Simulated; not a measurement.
# AlN (P6_3mc): B_i (void), q = −1, part 2 of 2

How does the lattice of AlN (P6_3mc) respond to B_i (void) at charge −1, and which states lie at the filling edge? The model is a cell of 72 host atoms with 1 B put in.

Plane-wave PAW DFT, r2SCAN; relaxation and single points of a defect supercell at fixed charge in a uniform background.

So far: The starting structure; Relaxing the atoms, r2SCAN.

**2. Relaxing the atoms, r2SCAN (continued)**

Level of this step: plane-wave PAW DFT, r2SCAN; relaxation of all atoms of a defect supercell at fixed charge in a uniform background; PAW set soft_1.

Relaxation path (22 of 24):

```tsv
step	energy less that of the first step (eV)	largest force component (eV/Å)
1	0.0000	2.9796
2	-2.7145	2.0335
3	-4.2961	1.2651
4	-4.6285	1.4142
5	-5.1884	1.1305
6	-5.2517	2.1258
8	-5.8096	1.0021
9	-5.9781	0.6338
10	-6.0983	0.9609
11	-6.2474	1.6906
12	-6.4936	1.0562
13	-6.7426	0.6784
14	-6.8567	0.6142
15	-6.9342	0.5063
16	-7.1033	0.3976
17	-7.2212	0.4815
19	-7.3615	0.2819
20	-7.4007	0.2083
21	-7.4153	0.1653
22	-7.4186	0.0480
23	-7.4172	0.1003
24	-7.4192	0.0128
```

Relaxation step 23 was tried and not accepted.

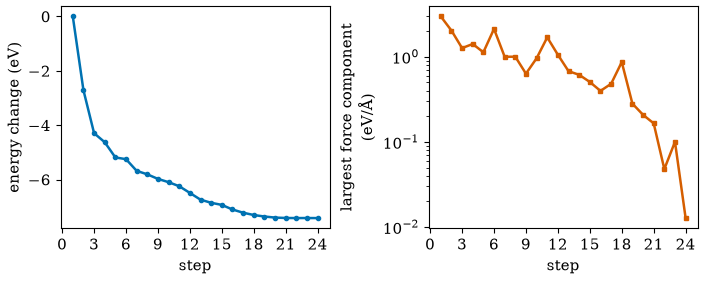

Energy and largest force along the relaxation.

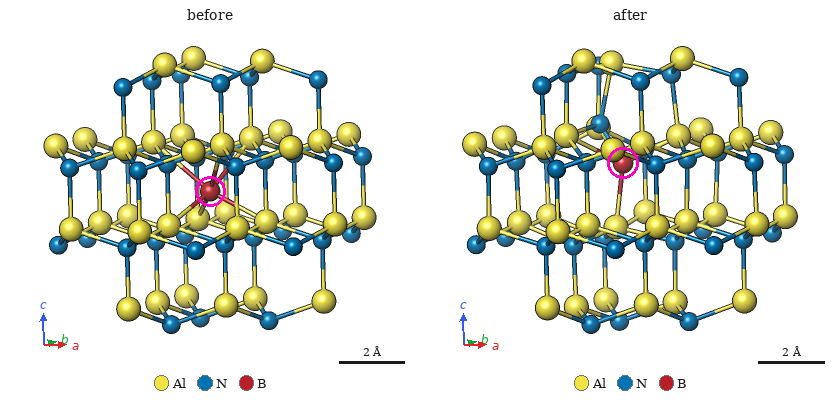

Before and after: the atoms that start within 5 Å of the centre. B73, which moves most, is ringed if it is among them.

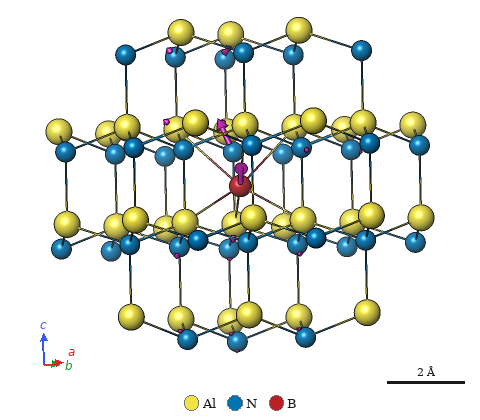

Displacements in the relaxation from the typed sites near the centre, scaled, the mean shift taken out; the longest in the cell stands for 1.80 Å.

The atoms that moved most (Å, from the sites as typed, ahead of the random displacement, the mean shift of all atoms taken out):

```tsv
atom	dx	dy	dz	length
B73	-1.321	0.993	0.713	1.800
N43	-0.390	-0.242	0.972	1.075
Al41	0.000	-0.046	-0.294	0.298
Al66	0.224	0.113	-0.007	0.251
Al34	-0.043	-0.201	0.142	0.250
Al42	-0.180	0.038	0.161	0.244
N40	0.038	-0.190	0.148	0.244
Al45	-0.026	-0.035	-0.238	0.242
```

The largest force component ends at 0.0128 eV/Å, within the tolerance of 0.02 eV/Å. The energy fell by 7.42 eV, counted from the randomly displaced start.

Neighbours of B73 at the end:

```tsv
atom	distance (Å)
N43	1.401
Al66	1.974
Al41	1.975
Al34	2.321
Al42	2.354
N68	2.890
N67	3.006
N51	3.028
N35	3.080
```

Among the atoms that came to bonding distance: N43–B73 1.40 Å (from 2.03).

**3. Levels and charges at this geometry**

Defect states can disperse in a cell of this size, so the energy is taken again at a 2×2×2 shifted mesh, on the relaxed structure. This run also reports how far each state near the gap is spread.

The sampling is now a 2×2×2 shifted mesh.

qm1.point/input.yaml

```yaml
crystal:
  checkpoint: "../qm1.relax.run"
  host: checkpoint
total_charge: -1
basis:
  ecutwfc: 500
  xc_grid: 2
hamiltonian:
  xc: r2scan
  pseudopotentials: { kind: paw, paw: { folder: soft_1 } }
kpoints:
  mp_grid: { grid: [2, 2, 2], shift: [0.5, 0.5, 0.5] }
scf:
  occupations: { method: fermi_dirac, width: 0.01 }
  max_iter: 60
output:
  forces: true
  eigenvalues: true
  charged_corrections:
    epsilon: [4.49, 4.49, 4.72]
    static_epsilon: [8.15, 8.15, 9.65]
    defect_position: [0.666667, 0.666667, 0.345]
  eigenstates: { localisation: true }
  populations: true
  band_densities: [{ bands: [v1, v1] }, { bands: [c1, c1] }]
  write_density: true
  write_potential: true
  volumetric_format: npy
checkpoint:
  read: "../qm1.relax.run"
  write: "../qm1.point.run"
  compress: false
  write_wavefunctions: false
  write_every: 100000
```

The run is started by

```sh
> dft run input.yaml --threads 4 --pin off --max-ram 7536MiB --backend cpu --events-out ev --progress --plain --runs-dir out
```

Numbers of over 12 decimals in the logs are rounded to 6 here.

The log of the run:

```text
[...]
crystal.checkpoint: the structure is that of <dir>, a `relax` run, at its step 24: its result, under r2scan at a charge of -1 e; 73 atoms read, 0 with a starting moment; crystal.structure_sha256 for this input is
[...]
Crystal: 73 atoms, lattice volume = 748.907 Å³
Basis set: ecut = 500 eV, 18913 PW (Γ), exchange–correlation on 144×144×150 points (8 copies of the dense FFT grid, shifted against one another)
Bands: 219, of which v1, the nominal top of the filled ones, is band 146 counted from 1 (145 counted from 0)
Symmetry: 1 space group operations
[...]
k-points: 4 of 8 (time reversal used)
[...]
Stability of the state it starts from, as read at its close in the unpolarized treatment: not read negative (Ritz values of 1 − χ₀K, real part plus size of imaginary part, from 0.98 to 1.7, by its mixing steps under no symmetry)
[...]
SCF iter   6: F=-33564.713720 eV  HF=-33564.713720 eV  |F-HF|=1.45e-8  |Δ(HF+E_count)|=   2.52e-7  Δρ=3.21e-6  dr2=5.63e-8  dr2_τ=8.32e-9  ethr=3.42e-11  ⟨swp⟩=12.8  Hψ=5960  notcnv=0
SCF 1 converged in 6 iterations: F = -33564.713720 eV  dr2 = 5.63e-8
[...]
SCF converged after 6 iterations
Free energy (F): -33564.713720 eV
[...]
Internal energy: -33564.713720 eV  (E = F + TS)
E sigma→0 (E₀):  -33564.713720 eV
Fermi energy:    10.877012 eV
[...]
--- Forces (eV/Å), atoms counted from 1 ---
  atom   1  Al     0.02303636    -0.01571514    -0.02152315
  atom   2  Al    -0.00769152     0.00752017    -0.02094609
  [... 30 atoms left out ...]
  atom  33  Al     0.04028219    -0.02638696    -0.01932043
  [... 1 atom left out ...]
  atom  35  N      0.03170884    -0.01790264     0.01880532
  [... 5 atoms left out ...]
  atom  41  Al     0.01313129     0.03282978    -0.04981637
  [... 16 atoms left out ...]
  atom  58  Al    -0.02696765     0.02487965    -0.02506041
  [... 1 atom left out ...]
  atom  60  N     -0.04826572     0.01946623     0.02045814
  [... 4 atoms left out ...]
  atom  65  Al     0.03167930    -0.01721428    -0.01859839
  atom  66  Al    -0.03131534    -0.02366537     0.00059581
  atom  67  N      0.05834451    -0.03466068     0.01612392
  atom  68  N     -0.02961322     0.01712680     0.01931186
  [... 4 atoms left out ...]
  atom  73  B      0.04945112     0.09676396     0.09080134
  max |Σ_I F_I| component: 2.96e-3 eV/Å
[...]
F Makov-Payne    = n/a  (the rows are of the electrons' constant alone; dft place-levels tells what screens the charge)
[...]
--- Band table (eV) ---
[...]
[... further k-points left out ...]
--- Löwdin populations: 73 sites ---
  site symbol       q [e]
     0     Al      1.8737
     1     Al      1.8797
  [... 30 atoms left out ...]
    32     Al      1.8655
  [... 1 atom left out ...]
    34      N      6.0551
  [... 5 atoms left out ...]
    40     Al      2.0382
  [... 16 atoms left out ...]
    57     Al      1.8613
  [... 1 atom left out ...]
    59      N      6.0729
  [... 4 atoms left out ...]
    64     Al      1.8606
    65     Al      1.9872
    66      N      6.0745
    67      N      6.0673
  [... 4 atoms left out ...]
    72      B      3.5949
  spilling = 0.008609 (of n_electrons = 292.000000)
--- Band densities, each state counted as filled ---
  window                                       electrons  max residual (eV)  cut levels
  bands: [v1, v1]                               2.000000             1.6e-9           0
  bands: [c1, c1]                               2.000000             8.5e-5           0
```

Wall time 81 s (4 threads of Arm Neoverse V1, shared host); peak memory 4 GiB.

Reading the cycles: dr2 is the Hartree energy of the density residual (eV), the measure of convergence; HF is the Harris–Foulkes estimate of the energy, which meets the free energy F at convergence.

Under r2SCAN at a 2×2×2 shifted mesh the largest force component on this structure is 0.11 eV/Å, so it isn't at rest in these settings.

States next to the filling edge at the first k-point, on the run's own zero (eigenstates.tsv). The participation number counts the atoms that a state is spread over, of 73; bands count from 0.

```tsv
spin	band	energy (eV)	occupation	participation	largest share on	share
both	140	6.669	2.00	37.0	N40	0.05
both	141	6.716	2.00	18.7	N48	0.12
both	142	6.765	2.00	21.0	N48	0.12
both	143	6.882	2.00	24.9	N40	0.13
both	144	7.650	2.00	8.2	B73	0.27
both	145	10.440	2.00	6.0	B73	0.33
both	146	11.327	0.00	5.6	B73	0.39
both	147	12.799	0.00	47.3	Al18	0.05
both	148	13.005	0.00	67.7	Al61	0.02
both	149	13.097	0.00	64.7	N3	0.03
both	150	13.197	0.00	63.1	Al42	0.03
```

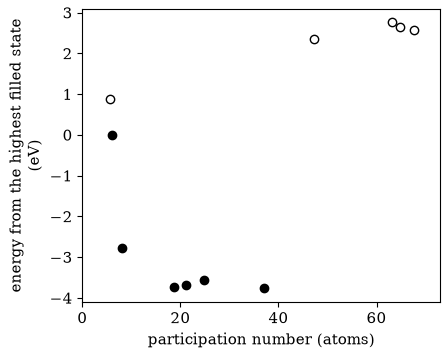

States next to the filling edge at the first k-point: energy against spread. Filled marks are occupied, open marks empty.

Under r2SCAN at the first k-point of a 2×2×2 shifted mesh, the highest filled state is spread over 6 of 73 atoms, and the lowest empty one, 0.89 eV above it, is spread over 6 of 73 atoms.

Löwdin populations of the atoms near the centre, and their excess over far atoms of the same element, which can also hold differences between inequivalent host sites (the log counts sites from 0):

```tsv
atom	distance from the centre (Å)	electrons	excess
B73	1.80	3.595	-
N35	2.01	6.055	-0.021
Al33	2.03	1.865	-0.002
Al65	2.05	1.861	-0.007
N67	2.11	6.075	-0.002
Al41	2.16	2.038	0.170
Al58	2.37	1.861	-0.006
N60	2.39	6.073	-0.003
```

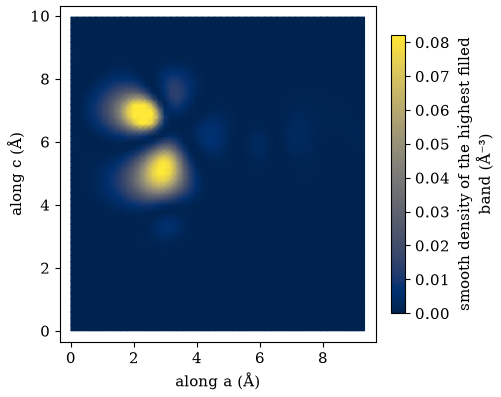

Smooth density of the highest filled band in the ac plane at fractional y = 0.667, through the centre.

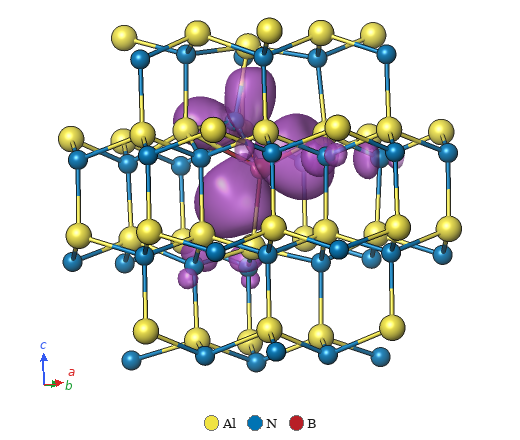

Surface of smooth density of the highest filled band = 0.026 Å⁻³, which holds about 70 % of the integral of its size. Atoms within 5.5 Å of the centre are drawn.

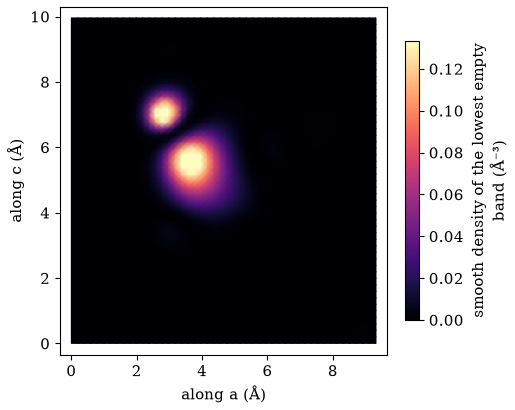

Smooth density of the lowest empty band in the ac plane at fractional y = 0.667, through the centre.

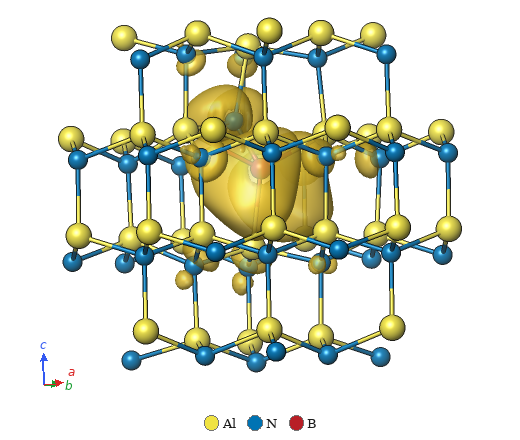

Surface of smooth density of the lowest empty band = 0.018 Å⁻³, which holds about 70 % of the integral of its size. Atoms within 5.5 Å of the centre are drawn.

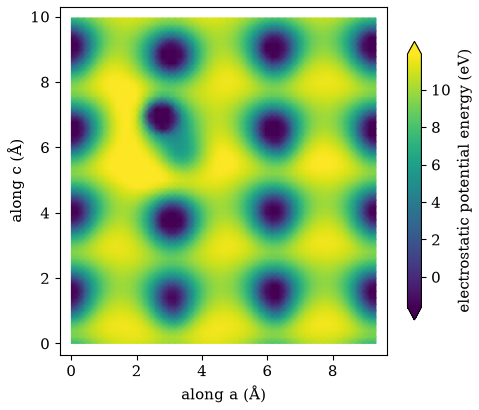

Electrostatic potential energy in the ac plane at fractional y = 0.667, through the centre. With pseudopotentials it is smooth inside the atoms' cores, unlike the true potential.

From the caveats of place-levels on the r2SCAN run of this state at a 2×2×2 shifted mesh, each cut to its opening words:

- charge −1: its alignment with the host at atomic sites is doubtful: the mean over the far sites moves by -0.0630 eV from their farther parts to their nearer, more than [...]
- charge −1: the far atoms show a dipole or second moment of the defect's charge, for which the correction takes or leaves out 0.215 eV: further moments aren't read, and [...]
- charge −1: its displacements don't fall off away from the defect: farther atoms stand 0.034 Å off the host's places

**4. Summary of results**

* charge: −1
* total moment: none, the run has no spin polarisation
* energy gained in the first finished relaxation of this state as set up: 7.42 eV, from the start as set up
* largest displacement from the places given at the start: 1.80 Å
* neighbours of B73: N 1.40, Al 1.97, Al 1.98, Al 2.32, Al 2.35, N 2.89 Å
* correction by place-levels, image charge and alignment (r2SCAN): 0.12 eV
* highest filled state at the first k-point: spread over 6 of 73 atoms
* lowest empty state at the first k-point: 0.89 eV above it, spread over 6 of 73 atoms

What this shows: At charge −1 the cell relaxes by 7.42 eV from its start (a figure that depends in part on that start) in its first finished relaxation; after the last one (r2SCAN) atoms stand up to 1.80 Å from the places given at the start; at the first k-point the highest filled state is spread over 6 of 73 atoms and the lowest empty one lies 0.89 eV above it. place-levels (r2SCAN) holds charge −1 at 0 μB (lowest) and 2 μB (1.17 eV over the lowest), and puts (0/−1) at 4.03 eV above the valence top, with a gap of 4.88 eV. The energy fell by 7.419 eV from the randomly displaced start; against the sites as typed, B73 ends farthest off, by 1.80 Å, once the mean shift is taken out. B73 ends 1.80 Å from where it was put, so the defect's name tells the start alone. Against a neutral run at the same places, place-levels reads the difference in charge as narrow (1.10 Å where it is widest against the cell, wide from 1.40 Å); the carrier so read can be that of either run. What this leaves open: r2SCAN makes the gap too small and tends to spread out bound carriers; force components of up to 0.11 eV/Å remain in a run at the final settings.

[Logs are printed without paths, hosts, clocks, repeated set-up lines and the standing remarks that a program may print on its own settings, such as how far it seeks lower states.]

[Hosts, paths, dates, database ids (printed as entryN), source tags and the programs' standing remarks are cut or masked in the printed files.]

[A defect's name tells the site on which it was built; relaxed atoms can leave that site.]

[For some hosts the program warned that the k-mesh of the response run may be too coarse for force constants and the static dielectric constant; such warnings are not shown here.]
